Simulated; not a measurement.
# CHBSi (triplet): one geometry, many settings

Aim: run CHBSi (triplet) at one geometry under a spread of methods and options, and see what each costs and gives.

Method: the settings change from run to run; program: unnamed code, Gaussian basis.

20 further runs of the same task are left out: 9 that didn't finish, 11 set aside as unsound or not needed.

## (1) The geometry

The geometry is a PBE0/def2-TZVP stationary point (not a proven minimum).

4 atoms, charge 0, spin multiplicity 3.

Atoms are counted from 1 here; the program's logs count them from 0.

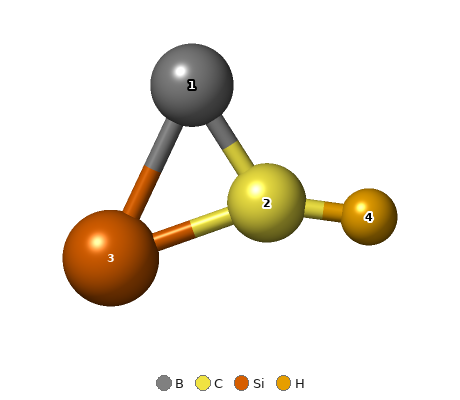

The structure; boron grey, carbon yellow, silicon orange, hydrogen amber; atoms are numbered from 1 in the order of the file.

Geometry (Å):

```xyz
4
CHBSi
B     0.0000   -0.9058    0.9676
C     0.0000    0.5612    0.8684
Si    0.0000    0.0615   -0.8030
H     0.0000    1.3150    1.6480
```

## (2) BCCD on UHF/cc-pVDZ

Contents of in.yaml:

```yaml
crystal:
  periodic: [false, false, false]
  atoms:
    - {symbol: B, position_ang: [0.000000, -0.905839, 0.967609]}
    - {symbol: C, position_ang: [0.000000, 0.561227, 0.868427]}
    - {symbol: Si, position_ang: [0.000000, 0.061485, -0.802988]}
    - {symbol: H, position_ang: [0.000000, 1.315005, 1.647998]}
basis:
  gaussian: {orbitals: cc-pVDZ}
magnetization: {spin_polarized: true, initial_magnetization: 2}
correlation: {method: bccd, electrons: valence}
scf: {lower_state_search: full}
output: {forces: true}
```

Run with:

```sh
$ dft run in.yaml --threads 1 --pin off --events-out ev --progress --plain --max-ram 2393MiB
```

What it wrote, shortened:

```text
Functional definition: HF
  name "HF"
  cite "Fock, Z. Phys. 61, 126 (1930) doi:10.1007/BF01340294"
  parent pbe
[...]
494 factors; integrals over basis functions are off by at most 9.4e-4 eV
[...]
mean field -9576.15144175 eV, -351.9170745356 hartree, gradient 3.7e-6 eV, S^2 2.064433; 9 other end points of the search recorded, 0 dependent functions left out
determinant -9576.15144175 eV, -351.9170745356 hartree, with singles and doubles -9583.89635279 eV, -352.2016947668 hartree
determinant -9574.30535652 eV, -351.8492321547 hartree, with singles and doubles -9581.66780320 eV, -352.1197970798 hartree
determinant -9573.60169797 eV, -351.8233731803 hartree, with singles and doubles -9581.23514034 eV, -352.1038970132 hartree
determinant -9573.47680881 eV, -351.8187835880 hartree, with singles and doubles -9581.42890025 eV, -352.1110175586 hartree
7 core orbitals not correlated: weight in the atoms' cores, before any rotation towards them, 1.000 or more for the frozen orbitals, at most 0.000 for the correlated occupied ones
reference -9576.15144175 eV, -351.9170745356 hartree; 7, 5 occupied and 37, 39 virtual orbitals, 494 factors
second order -6.95518435 eV of doubles, -0.00000000 eV of singles
cycle   1  -7.71811506 eV  change    2.7e-2 eV  update   1.4e-2
[...]
cycle  15  -7.72177729 eV  change   -6.6e-7 eV  update   7.4e-7
[...]
Total energy: -9583.87321904 eV, -352.2008446170 hartree
Atom 0 at     0.000000    -0.905839     0.967609 Å, force     0.000000    -0.982324     0.508080 eV/Å
Atom 1 at     0.000000     0.561227     0.868427 Å, force    -0.000000     0.643255     0.335197 eV/Å
Atom 2 at     0.000000     0.061485    -0.802988 Å, force     0.000000     0.045592    -1.145721 eV/Å
Atom 3 at     0.000000     1.315005     1.647998 Å, force    -0.000000     0.293478     0.302444 eV/Å
Dipole moment:    -0.000000     0.196599    -0.091927 e Å
```

Run time: 7.5 s. Hardware: 1 thread of Arm Neoverse V2, shared host.

From the report: ⟨S²⟩ of the determinant 2.064 (pure triplet: 2.00); correlation -7.7218 eV; largest double amplitude 0.07.

## (3) MP2 on ROHF/cc-pVDZ

in.yaml: that of step 2 with these lines changed.

```diff
@@ -9,5 +9,4 @@
   gaussian: {orbitals: cc-pVDZ}
-magnetization: {spin_polarized: true, initial_magnetization: 2}
-correlation: {method: bccd, electrons: valence}
-scf: {lower_state_search: full}
+magnetization: {spin_polarized: false, initial_magnetization: 2}
+correlation: {method: mp2, electrons: all}
 output: {forces: true}
```

Same command.

What it wrote, shortened:

```text
Functional definition: HF
  name "HF"
  cite "Fock, Z. Phys. 61, 126 (1930) doi:10.1007/BF01340294"
  parent pbe
[...]
494 factors; integrals over basis functions are off by at most 9.4e-4 eV
[...]
mean field -9575.94811078 eV, -351.9096022605 hartree, gradient 2.9e-6 eV, S^2 2.000000; 6 other end points of the search recorded, 0 dependent functions left out
[...]
reference -9575.94811078 eV, -351.9096022605 hartree; 14, 12 occupied and 37, 39 virtual orbitals, 494 factors
second order -7.41588632 eV of doubles, -0.08768313 eV of singles
[...]
Total energy: -9583.45168023 eV, -352.1853533516 hartree
Atom 0 at     0.000000    -0.905839     0.967609 Å, force     0.000000    -0.928157     0.336268 eV/Å
Atom 1 at     0.000000     0.561227     0.868427 Å, force    -0.000000     0.794966     0.440827 eV/Å
Atom 2 at     0.000000     0.061485    -0.802988 Å, force     0.000000    -0.112769    -1.090730 eV/Å
Atom 3 at     0.000000     1.315005     1.647998 Å, force    -0.000000     0.245960     0.313635 eV/Å
Dipole moment:     0.000000     0.202113    -0.058419 e Å
```

Run time: 1.6 s. Hardware: 1 thread of Arm Neoverse V2, shared host.

## (4) CCSDT on ROHF/6-31G

in.yaml: that of step 3 with these lines changed.

```diff
@@ -8,5 +8,5 @@
 basis:
-  gaussian: {orbitals: cc-pVDZ}
+  gaussian: {orbitals: 6-31G}
 magnetization: {spin_polarized: false, initial_magnetization: 2}
-correlation: {method: mp2, electrons: all}
-output: {forces: true}
+correlation: {method: ccsdt, electrons: outside_noble_gas}
+scf: {lower_state_search: light}
```

The command is unchanged.

What it wrote, shortened:

```text
Functional definition: HF
  name "HF"
  cite "Fock, Z. Phys. 61, 126 (1930) doi:10.1007/BF01340294"
  parent pbe
[...]
737 factors; integrals over basis functions are off by at most 1.4e-7 eV
[...]
mean field -9573.80787635 eV, -351.8309500957 hartree, gradient 1.6e-6 eV, S^2 2.000000; 5 other end points of the search recorded, 0 dependent functions left out
[...]
determinant -9573.80787635 eV, -351.8309500957 hartree, with singles and doubles -9579.20541084 eV, -352.0293058296 hartree
determinant -9572.06738127 eV, -351.7669880814 hartree, with singles and doubles -9576.79290389 eV, -351.9406478344 hartree
determinant -9570.87108204 eV, -351.7230248956 hartree, with singles and doubles -9576.52413243 eV, -351.9307706655 hartree
7 core orbitals not correlated: weight in the atoms' cores, before any rotation towards them, 1.000 or more for the frozen orbitals, at most 0.000 for the correlated occupied ones
reference -9573.80787635 eV, -351.8309500957 hartree; 7, 5 occupied and 19, 21 virtual orbitals, 737 factors
second order -4.72268356 eV of doubles, -0.08569209 eV of singles
cycle   1  -5.02387639 eV  change   -2.1e-1 eV  update   1.1e-1
[...]
cycle  18  -5.70012770 eV  change    9.9e-7 eV  update   9.6e-7
Total energy: -9579.50800405 eV, -352.0404259251 hartree
```

Run time: 4.2 s. Hardware: 1 thread of Arm Neoverse V2, shared host.

From the report: correlation -5.7001 eV; T1 0.043; largest double amplitude 0.09.

## (5) All runs side by side

Where basis and cores are those of an earlier UCCSDT(Q)/cc-pVDZ run (-9584.3997 eV), and the state is the same kind, the miss against it is given.

| level | correlated | functions | energy (eV) | from UCCSDT(Q) (meV) | time |
| --- | --- | --- | --- | --- | --- |
| BCCD on UHF/cc-pVDZ | valence | 51 | -9583.8732 | 526.4 | 7.5 s |
| MP2 on ROHF/cc-pVDZ | all | 51 | -9583.4517 |  | 1.6 s |
| CCSDT on ROHF/6-31G | outside noble gas | 33 | -9579.5080 |  | 4.2 s |

## (6) Results

| quantity | value |
| --- | --- |
| runs | 3 |
| quickest | MP2 on ROHF/cc-pVDZ, 1.6 s |
| slowest | BCCD on UHF/cc-pVDZ, 7.5 s |

**Reading.** Total energies in different bases, with other cores or another treatment of relativity can't be set against each other. BCCD on UHF/cc-pVDZ took 5 times as long as MP2 on ROHF/cc-pVDZ; the jobs differ in more than the method.
